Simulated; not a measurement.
**Collinear magnetic orders of MnCu2SnS4**

A self-consistent run ends on one state, which hangs on the start. Several orders of MnCu2SnS4 are therefore started and their energies compared.

Main program and level: unnamed code; PBEsol with U = 4.8 eV on Cu d and U = 3.2 eV on Mn d; plane-wave spin-polarised DFT, collinear, default PAW files, self-consistent single point.

## (1) Set-up

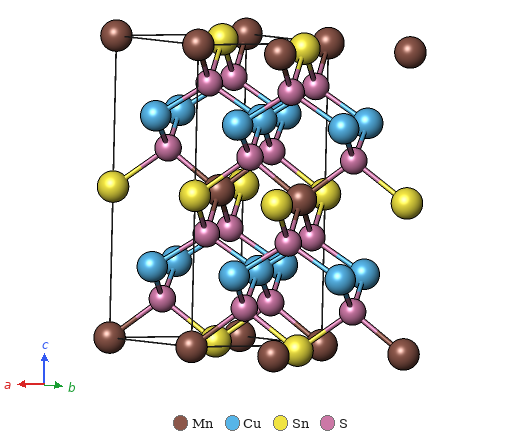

Start, viewed from a free direction; manganese brown, copper blue, tin yellow, sulfur pink. 1×2×1 cells are drawn. This picture shows the conventional cell, with its axes. Bonds to atoms that aren't drawn are left out. Some periodic images of atoms are drawn too.

## (2) Order 1, typed as ferro +++

The first start has every moment pointing the same way.

The input, input.yaml:

```yaml
crystal:
  lattice:
    - [-2.753128, 2.753128, 5.417614]
    - [2.753128, -2.753128, 5.417614]
    - [2.753128, 2.753128, -5.417614]
  atoms:
    - { symbol: Mn, position: [0.0, 0.0, 0.0], spin: 4.5 }
    - { symbol: Cu, position: [0.75, 0.25, 0.5], spin: 1.0 }
    - { symbol: Cu, position: [0.25, 0.75, 0.5], spin: 1.0 }
    - { symbol: Sn, position: [0.5, 0.5, 0.0] }
    - { symbol: S, position: [0.379198, 0.88998, 0.0] }
    - { symbol: S, position: [0.88998, 0.379198, 0.0] }
    - { symbol: S, position: [0.620802, 0.620802, 0.510782] }
    - { symbol: S, position: [0.11002, 0.11002, 0.489218] }
magnetization:
  spin_polarized: true
kpoints:
  mp_grid: { grid: [6, 6, 6] }
hamiltonian:
  xc: pbesol
  hubbard:
    sites:
      - { species: Cu, l: d, u_eff: 4.8 }
      - { species: Mn, l: d, u_eff: 3.2 }
    projectors: ortho-atomic
scf:
  occupations: { method: fermi_dirac, width: 0.05 }
checkpoint:
  write: ground.run
  compress: false
  write_wavefunctions: false
  write_every: 100000
```

The run is started by

```sh
$ dft run input.yaml --threads 4 --pin off --max-ram 8192MiB --backend cpu --events-out ev --progress --plain --runs-dir out
```

Numbers of over 12 decimals in the logs are rounded to 6 here.

What it wrote:

```text
Engine: dft, aarch64-unknown-linux-gnu
Pseudopotentials: kind: paw
Pseudopotential: Mn, paw, valence charge 15, recommended cutoff 420 eV (normal), Mn.paw
Pseudopotential: Cu, paw, valence charge 19, recommended cutoff 420 eV (normal), Cu.paw
Pseudopotential: Sn, paw, valence charge 14, recommended cutoff 420 eV (normal), Sn.paw
Pseudopotential: S, paw, valence charge 6, recommended cutoff 420 eV (normal), S.paw
Functional definition: PBEsol
  exchange = pbesol_x
  correlation = pbesol_c
Crystal: 8 atoms, lattice volume = 164.256 Å³
Basis set: ecut = 420 eV, 3219 PW (Γ)
Bands: 59, of which v1, the nominal top of the filled ones, is band 46 counted from 1 (45 counted from 0)
Symmetry: 8 space group operations
Space group: I-42m (ITA 121), of the structure as read, at distance tolerance 5.5e-5 Å
Magnetic group: BNS 121.327 (UNI 987), of the structure as read, at distance tolerance 5.5e-5 Å
k-points: 30 of 216 (time reversal used)
Non-local potential: Mn, projectors of the file, l = 0: 3, l = 1: 2, l = 2: 3, l = 3: 1
Non-local potential: Cu, projectors of the file, l = 0: 3, l = 1: 2, l = 2: 3, l = 3: 1
Non-local potential: Sn, projectors of the file, l = 0: 2, l = 1: 2, l = 2: 2, l = 3: 2
Non-local potential: S, projectors of the file, l = 0: 2, l = 1: 2, l = 2: 2
PAW form: soft (Blöchl's): semilocal exchange-correlation on the pseudo side does not see the compensation charge
PAW frozen core: Mn, regenerated for the run's functional, and the local potential with it (the file was generated under x = pbe(κ = 0.804, μ = 0.219515), c = pbe(β = 0.066725))
PAW frozen core: Cu, regenerated for the run's functional, and the local potential with it (the file was generated under x = pbe(κ = 0.804, μ = 0.219515), c = pbe(β = 0.066725))
PAW frozen core: Sn, regenerated for the run's functional, and the local potential with it (the file was generated under x = pbe(κ = 0.804, μ = 0.219515), c = pbe(β = 0.066725))
PAW frozen core: S, regenerated for the run's functional, and the local potential with it (the file was generated under x = pbe(κ = 0.804, μ = 0.219515), c = pbe(β = 0.066725))
PAW one-centre angular grid: Mn, 590 points (default); XC on 64 Gauss nodes
PAW one-centre angular grid: Cu, 590 points (default); XC on 64 Gauss nodes
PAW one-centre angular grid: Sn, 590 points (default); XC on 64 Gauss nodes
PAW one-centre angular grid: S, 110 points (default); XC on 64 Gauss nodes
Initial density: superposition of atomic densities (chi_scale 0.1, normalization cell, long waves kept (reshape's long-wave potential 0.04 eV rms))
Starting moments: Σ|m| = 6.5 μB on 3 of 8 sites
Initial wavefunctions: pseudopotential atomic-orbital guess
Functional: x = pbesol(κ = 0.804, μ = 0.123457), c = pbesol(β = 0.046)
SCF iter   1: F=—  HF=-26547.743113 eV  |F-HF|=—  |Δ(HF+E_count)|=         —  Δρ=2.75e-1 (↑9.40e-2 ↓2.75e-1)  dr2=2.66e2  dr2_m=1.74e1  M=3.322 μB ∫|m|=3.348 μB  β_m=0.30  ethr=3.10e-3  ⟨swp⟩=7.5  Hψ=14505  notcnv=0  defer=10
preconditioner: auto → Kerker (q_TF=auto, 2.473 Å⁻¹)  [metal: Δε(μ)=0.004 eV  Ē_g=11.326 eV  σ=0.050 eV  W_gap=0.02  n_scr=36 (ndim 8)  ℏωp=23.7 eV  f_vac=0.000  D(μ)=8.47/eV (n_scr^D=68)]
spin=Collinear: Kerker preconditioning applied to the charge; magnetization (m = ρ↑ − ρ↓) channel mixes plain (no charge-response kernel on spin).
SCF iter   2: F=—  HF=-26543.130636 eV  |F-HF|=—  |Δ(HF+E_count)|=    4.61e0  Δρ=1.27e-1 (↑6.08e-2 ↓1.27e-1)  dr2=2.95e1  dr2_m=4.54e0  M=4.906 μB ∫|m|=4.944 μB  β_m=0.30  ethr=3.10e-3  ⟨swp⟩=4.7  Hψ=10436  notcnv=0  defer=296
SCF iter   3: F=—  HF=-26537.237460 eV  |F-HF|=—  |Δ(HF+E_count)|=    5.89e0  Δρ=7.23e-2 (↑2.67e-2 ↓7.23e-2)  dr2=5.13e0  dr2_m=2.83e0  M=4.999 μB ∫|m|=5.045 μB  β_m=0.30  ethr=3.10e-3  ⟨swp⟩=3.4  Hψ=7623  notcnv=0  defer=380
SCF iter   4: F=—  HF=-26536.795000 eV  |F-HF|=—  |Δ(HF+E_count)|=   4.42e-1  Δρ=4.19e-2 (↑4.19e-2 ↓2.77e-2)  dr2=9.59e-1  dr2_m=1.74e0  M=4.997 μB ∫|m|=5.023 μB  β_m=0.30  ethr=3.10e-3  ⟨swp⟩=3.1  Hψ=7169  notcnv=0  defer=418
SCF iter   5: F=—  HF=-26536.878420 eV  |F-HF|=—  |Δ(HF+E_count)|=   8.34e-2  Δρ=2.91e-2 (↑2.73e-2 ↓2.91e-2)  dr2=2.84e-1  dr2_m=1.13e0  M=4.999 μB ∫|m|=5.032 μB  β_m=0.30  ethr=1.05e-3  ⟨swp⟩=2.9  Hψ=5579  notcnv=0  defer=424
SCF iter   6: F=—  HF=-26536.978430 eV  |F-HF|=—  |Δ(HF+E_count)|=   1.00e-1  Δρ=2.36e-2 (↑2.36e-2 ↓1.76e-2)  dr2=1.01e-1  dr2_m=6.23e-1  M=4.999 μB ∫|m|=5.037 μB  β_m=0.30  ethr=3.12e-4  ⟨swp⟩=2.4  Hψ=5221  notcnv=0  defer=401
SCF iter   7: F=—  HF=-26537.031191 eV  |F-HF|=—  |Δ(HF+E_count)|=   5.28e-2  Δρ=1.71e-2 (↑1.19e-2 ↓1.71e-2)  dr2=7.16e-2  dr2_m=3.13e-1  M=4.999 μB ∫|m|=5.052 μB  β_m=0.30  ethr=1.12e-4  ⟨swp⟩=3.6  Hψ=7001  notcnv=0  defer=393
Mixer restart at iter 7: flushing history
spin-set hold released at iteration 7 (site moments contracting): the magnetisation degrees of freedom join the quasi-Newton model from the next iteration; the mixer history was flushed
SCF iter   8: F=—  HF=-26537.064645 eV  |F-HF|=—  |Δ(HF+E_count)|=   3.35e-2  Δρ=1.11e-2 (↑1.08e-2 ↓1.11e-2)  dr2=1.79e-2  dr2_m=1.78e-1  M=4.999 μB ∫|m|=5.054 μB  β_m=0.65  ethr=7.87e-5  ⟨swp⟩=2.4  Hψ=5425  notcnv=0  defer=382
SCF iter   9: F=—  HF=-26537.157803 eV  |F-HF|=—  |Δ(HF+E_count)|=   9.32e-2  Δρ=6.99e-3 (↑4.20e-3 ↓6.99e-3)  dr2=1.34e-1  dr2_m=3.31e-3  M=4.999 μB ∫|m|=5.067 μB  β_m=0.52  ethr=1.97e-5  ⟨swp⟩=2.6  Hψ=6571  notcnv=0  defer=382
SCF iter  10: F=—  HF=-26537.118421 eV  |F-HF|=—  |Δ(HF+E_count)|=   3.94e-2  Δρ=8.77e-4 (↑8.77e-4 ↓6.74e-4)  dr2=3.25e-3  dr2_m=7.66e-5  M=4.999 μB ∫|m|=5.067 μB  β_m=0.48  ethr=1.97e-5  ⟨swp⟩=2.6  Hψ=7349  notcnv=0  defer=338
SCF iter  11: F=—  HF=-26537.118017 eV  |F-HF|=—  |Δ(HF+E_count)|=   4.03e-4  Δρ=3.20e-4 (↑3.20e-4 ↓2.89e-4)  dr2=1.14e-3  dr2_m=2.37e-5  M=4.999 μB ∫|m|=5.068 μB  β_m=0.74  ethr=3.57e-6  ⟨swp⟩=2.0  Hψ=4637  notcnv=0  defer=338
SCF iter  12: F=—  HF=-26537.118083 eV  |F-HF|=—  |Δ(HF+E_count)|=   6.58e-5  Δρ=8.44e-5 (↑7.91e-5 ↓8.44e-5)  dr2=8.67e-5  dr2_m=1.03e-6  M=4.999 μB ∫|m|=5.068 μB  β_m=0.87  ethr=1.26e-6  ⟨swp⟩=2.0  Hψ=4587  notcnv=0  defer=338
SCF iter  13: F=—  HF=-26537.118105 eV  |F-HF|=—  |Δ(HF+E_count)|=   2.21e-5  Δρ=3.65e-5 (↑3.65e-5 ↓3.06e-5)  dr2=1.34e-5  dr2_m=1.20e-7  M=4.999 μB ∫|m|=5.068 μB  β_m=0.94  ethr=9.53e-8  ⟨swp⟩=2.1  Hψ=4728  notcnv=0  defer=338
SCF iter  14: F=—  HF=-26537.118108 eV  |F-HF|=—  |Δ(HF+E_count)|=   3.04e-6  Δρ=1.96e-5 (↑1.67e-5 ↓1.96e-5)  dr2=2.55e-6  dr2_m=1.03e-8  M=4.999 μB ∫|m|=5.068 μB  β_m=0.97  ethr=1.47e-8  ⟨swp⟩=2.0  Hψ=4676  notcnv=0  defer=338
SCF iter  15: F=—  HF=-26537.118108 eV  |F-HF|=—  |Δ(HF+E_count)|=   7.63e-8  Δρ=3.89e-6 (↑3.89e-6 ↓3.26e-6)  dr2=2.51e-7  dr2_m=1.36e-9  M=4.999 μB ∫|m|=5.068 μB  β_m=0.97  ethr=2.80e-9  ⟨swp⟩=2.2  Hψ=4665  notcnv=0  defer=338
SCF iter  16: F=-26537.118108 eV  HF=-26537.118108 eV  |F-HF|=2.92e-8  |Δ(HF+E_count)|=   1.81e-8  Δρ=3.42e-6 (↑2.92e-6 ↓3.42e-6)  dr2=8.49e-8  dr2_m=2.79e-10  M=4.999 μB ∫|m|=5.068 μB  ethr=1.10e-10  ⟨swp⟩=10.7  Hψ=12418  notcnv=0
SCF 1 converged in 16 iterations: F = -26537.118108 eV  dr2 = 8.49e-8
  greatest PAW one-centre occupation: 1.003 electrons in one spin orbital (limit 2), on the Mn atom at site 0 (counted from 0), in its partial waves of l = 1
SCF converged after 16 iterations
Magnetization: 4.9986 μB (47.9993 up, 43.0007 down)
Absolute magnetization: 5.0679 μB (∫|ρ↑−ρ↓|, with the PAW one-centre terms)
Spin contamination: 0.0216 ħ² per cell (⟨S²⟩ above its minimum at these occupations)
Per-site moments (μB) at R_I (Å): [(4.197166, 0.989554), (0.023159, 0.954595), (0.023159, 0.954595), (0.020612, 1.017272), (0.019218, 0.954595), (0.019218, 0.954595), (0.019218, 0.954595), (0.019218, 0.954595)]
Free energy (F): -26537.118108 eV
Harris-Foulkes:  -26537.118108 eV  (|F-HF|=2.92e-8)
Internal energy: -26537.117779 eV  (E = F + TS)
E sigma→0 (E₀):  -26537.117944 eV
Entropy (-TS):   -0.000330 eV (-0.041 meV/atom)
Fermi energy:    7.918484 eV
--- Per-component energies (eV) ---
  E_band       = -1499.397686
  E_kinetic    = 1513.658316
  E_local      = -15701.839197  (includes V_loc(G=0)·N_el)
  E_nonlocal   = 1145.507484
  E_hartree    = 7015.950214
  E_xc         = -1047.063944
  E_vxc        = -812.645974  (∫ρ·V_xc dr)
  E_hubbard    = 1.304483  (on-site DFT+U / exact-exchange correction)
  E_vhub       = -53.265654  (the Hubbard potential's part of the band-sum identity)
  E_paw        = -10954.878079  (= ΣΔE_a)
  E_vpaw       = -1622.694046  (= ΣTr[D̂ρ^β])
  E_aug_tail   = 0.000504  (compensation charges beyond the density's cutoff)
  E_ewald      = -8510.872253
  E_core_change = 1.114692  (= ΣΔE_core)
  E_smearing   = -0.000330  (= −TS)
  E_closure    = 0.000000  (closes the sum)
  Σ components = -26537.118108   (vs F -26537.118108, Δ=0.00e0)
Occupation matrices written to <dir>
```

Wall time 27 s (4 threads of Arm Neoverse V1, shared host); peak memory 0.87 GiB.

Reading the cycles: dr2 is the Hartree energy of the density residual (eV), the measure of convergence; HF is the Harris–Foulkes estimate of the energy, which meets the free energy F at convergence.

Site moment by atom:

| atom | site moment (μB) |
| --- | --- |
| Mn1 | 4.20 |
| Cu2 | 0.02 |
| Cu3 | 0.02 |
| Sn4 | 0.02 |
| S5 | 0.02 |
| S6 | 0.02 |
| S7 | 0.02 |
| S8 | 0.02 |

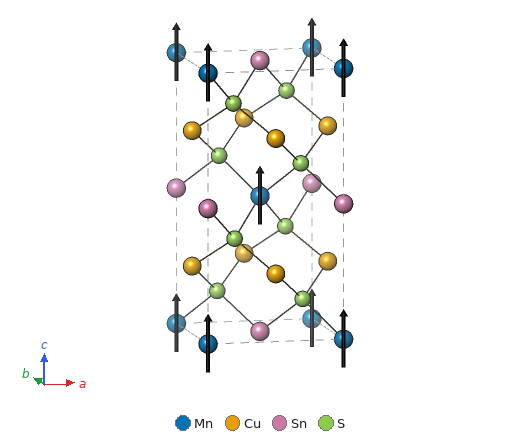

Site moment as arrows, the longest 4.20 μB. Up and down stand for the sign. Arrows give size and sign along the axis of quantisation, drawn up and down the page. Bonds to atoms that aren't drawn are left out. Some periodic images of atoms are drawn too.

The run ends ferromagnetic, with moments up to 4.20 μB; some typed moments fell under 0.15 μB.

## (3) Run 2 (ferri +−−)

Now an order with opposed moments, at the same cutoff and smearing.

To compare like with like, the orbital state of the lowest run so far is carried over.

The input, input.yaml:

```yaml
crystal:
  lattice:
    - [-2.753128, 2.753128, 5.417614]
    - [2.753128, -2.753128, 5.417614]
    - [2.753128, 2.753128, -5.417614]
  atoms:
    - { symbol: Mn, position: [0.0, 0.0, 0.0], spin: 4.5 }
    - { symbol: Cu, position: [0.75, 0.25, 0.5], spin: -1.0 }
    - { symbol: Cu, position: [0.25, 0.75, 0.5], spin: -1.0 }
    - { symbol: Sn, position: [0.5, 0.5, 0.0] }
    - { symbol: S, position: [0.379198, 0.88998, 0.0] }
    - { symbol: S, position: [0.88998, 0.379198, 0.0] }
    - { symbol: S, position: [0.620802, 0.620802, 0.510782] }
    - { symbol: S, position: [0.11002, 0.11002, 0.489218] }
magnetization:
  spin_polarized: true
kpoints:
  mp_grid: { grid: [6, 6, 6] }
hamiltonian:
  xc: pbesol
  hubbard:
    occupation_matrices:
      a0_more:
        matrix:
          - [0.9892, 0.0, 0.0, 0.0, 0.0]
          - [0.0, 0.9866, 0.0, 0.0, 0.0]
          - [0.0, 0.0, 0.9866, 0.0, 0.0]
          - [0.0, 0.0, 0.0, 0.9955, 0.0]
          - [0.0, 0.0, 0.0, 0.0, 0.9894]
      a0_less:
        matrix:
          - [0.0259, 0.0, 0.0, 0.0, 0.0]
          - [0.0, 0.1079, 0.0, 0.0, 0.0]
          - [0.0, 0.0, 0.1079, 0.0, 0.0]
          - [0.0, 0.0, 0.0, 0.0422, 0.0]
          - [0.0, 0.0, 0.0, 0.0, 0.1068]
      a1_more:
        matrix:
          - [0.9918, 0.0, 0.0, 0.0, 0.0]
          - [0.0, 0.9869, 0.0, 0.0, 0.0]
          - [0.0, 0.0, 0.9869, 0.0, 0.0]
          - [0.0, 0.0, 0.0, 0.9875, 0.0049]
          - [0.0, 0.0, 0.0, 0.0049, 0.9826]
      a1_less:
        matrix:
          - [0.991, 0.0, 0.0, 0.0, 0.0]
          - [0.0, 0.9844, 0.0, 0.0, 0.0]
          - [0.0, 0.0, 0.9844, 0.0, 0.0]
          - [0.0, 0.0, 0.0, 0.9866, 0.0034]
          - [0.0, 0.0, 0.0, 0.0034, 0.9792]
      a2_more:
        matrix:
          - [0.9918, 0.0, 0.0, 0.0, 0.0]
          - [0.0, 0.9869, 0.0, 0.0, 0.0]
          - [0.0, 0.0, 0.9869, 0.0, 0.0]
          - [0.0, 0.0, 0.0, 0.9875, -0.0049]
          - [0.0, 0.0, 0.0, -0.0049, 0.9826]
      a2_less:
        matrix:
          - [0.991, 0.0, 0.0, 0.0, 0.0]
          - [0.0, 0.9844, 0.0, 0.0, 0.0]
          - [0.0, 0.0, 0.9844, 0.0, 0.0]
          - [0.0, 0.0, 0.0, 0.9866, -0.0034]
          - [0.0, 0.0, 0.0, -0.0034, 0.9792]
    sites:
      - { site: 0, l: d, u_eff: 3.2, starting_ns: [{ spin: up, occupation_matrix: a0_more }, { spin: down, occupation_matrix: a0_less }] }
      - { site: 1, l: d, u_eff: 4.8, starting_ns: [{ spin: up, occupation_matrix: a1_less }, { spin: down, occupation_matrix: a1_more }] }
      - { site: 2, l: d, u_eff: 4.8, starting_ns: [{ spin: up, occupation_matrix: a2_less }, { spin: down, occupation_matrix: a2_more }] }
    projectors: ortho-atomic
scf:
  occupations: { method: fermi_dirac, width: 0.05 }
  lower_state_search: "off"
checkpoint:
  write: ground.run
  compress: false
  write_wavefunctions: false
  write_every: 100000
```

What it wrote:

```text
[...]
Crystal: 8 atoms, lattice volume = 164.256 Å³
Basis set: ecut = 420 eV, 3219 PW (Γ)
Bands: 59, of which v1, the nominal top of the filled ones, is band 46 counted from 1 (45 counted from 0)
Symmetry: 8 space group operations
[...]
k-points: 30 of 216 (time reversal used)
[...]
Starting moments: Σ|m| = 6.5 μB on 3 of 8 sites
[...]
SCF iter   1: F=—  HF=-26547.498301 eV  |F-HF|=—  |Δ(HF+E_count)|=         —  Δρ=2.75e-1 (↑7.39e-2 ↓2.75e-1)  dr2=2.50e2  dr2_m=1.79e1  M=-0.753 μB ∫|m|=1.901 μB  β_m=0.30  ethr=3.10e-3  ⟨swp⟩=6.3  Hψ=13964  notcnv=0  defer=57
[...]
SCF iter  16: F=-26537.118108 eV  HF=-26537.118108 eV  |F-HF|=1.06e-8  |Δ(HF+E_count)|=   2.03e-9  Δρ=3.65e-6 (↑3.65e-6 ↓3.14e-6)  dr2=9.49e-8  dr2_m=8.05e-10  M=4.999 μB ∫|m|=5.068 μB  ethr=1.10e-10  ⟨swp⟩=10.0  Hψ=14909  notcnv=0
SCF 1 converged in 16 iterations: F = -26537.118108 eV  dr2 = 9.49e-8
[...]
SCF converged after 16 iterations
Magnetization: 4.9986 μB (47.9993 up, 43.0007 down)
Absolute magnetization: 5.0679 μB (∫|ρ↑−ρ↓|, with the PAW one-centre terms)
[...]
Per-site moments (μB) at R_I (Å): [(4.197159, 0.989554), (0.023156, 0.954595), (0.023156, 0.954595), (0.020612, 1.017272), (0.019217, 0.954595), (0.019217, 0.954595), (0.019217, 0.954595), (0.019217, 0.954595)]
Free energy (F): -26537.118108 eV
[...]
Internal energy: -26537.117779 eV  (E = F + TS)
E sigma→0 (E₀):  -26537.117944 eV
Entropy (-TS):   -0.000330 eV (-0.041 meV/atom)
Fermi energy:    7.918510 eV
[...]
--- Specified on-site occupations, and those of the state reported ---
  electrons in the specified blocks: 25.0606 specified, 25.0604 found
  site 2 (l=d) ↑: largest change of an orbital's occupation 0.0042; electrons 4.9256 specified, 4.9358 found; spectral distance 0.0048
[...]
site 2 (l=d) ↓: largest change of an orbital's occupation 0.0042; electrons 4.9357 specified, 4.9255 found; spectral distance 0.0048
[...]
Occupation matrices written to <dir>
```

Wall time 26 s (4 threads); peak memory 0.88 GiB; 1.7 min of CPU time.

Site moment by atom:

| atom | site moment (μB) |
| --- | --- |
| Mn1 | 4.20 |
| Cu2 | 0.02 |
| Cu3 | 0.02 |
| Sn4 | 0.02 |
| S5 | 0.02 |
| S6 | 0.02 |
| S7 | 0.02 |
| S8 | 0.02 |

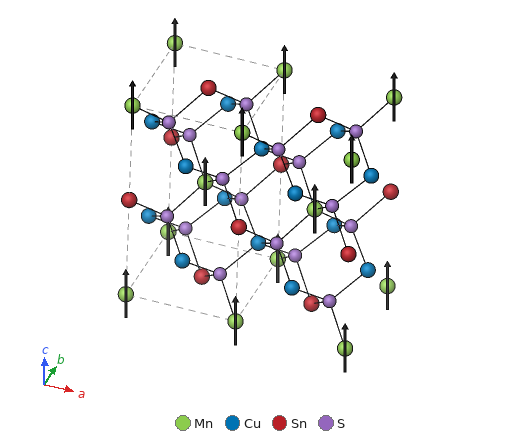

Site moment as arrows, the longest 4.20 μB. Up and down stand for the sign. Arrows give size and sign along the axis of quantisation, drawn up and down the page. Bonds to atoms that aren't drawn are left out. 2×1×1 conventional cells are drawn. Some periodic images of atoms are drawn too.

The run ends ferromagnetic, with moments up to 4.20 μB; some typed moments fell under 0.15 μB.

[end of part 1 of 3]

[Logs and program files are shortened in this print: banners, set-up blocks, solver, clock and traceback lines can be left out without a mark of their own.]

[Logs are printed without paths, hosts, clocks, repeated set-up lines and the standing remarks that a program may print on its own settings, such as how far it seeks lower states.]

[Hosts, paths, dates, database ids (printed as entryN), source tags and the programs' standing remarks are cut or masked in the printed files.]

[Where a cell is said to come from a database of computed structures, the database is the Materials Project.]
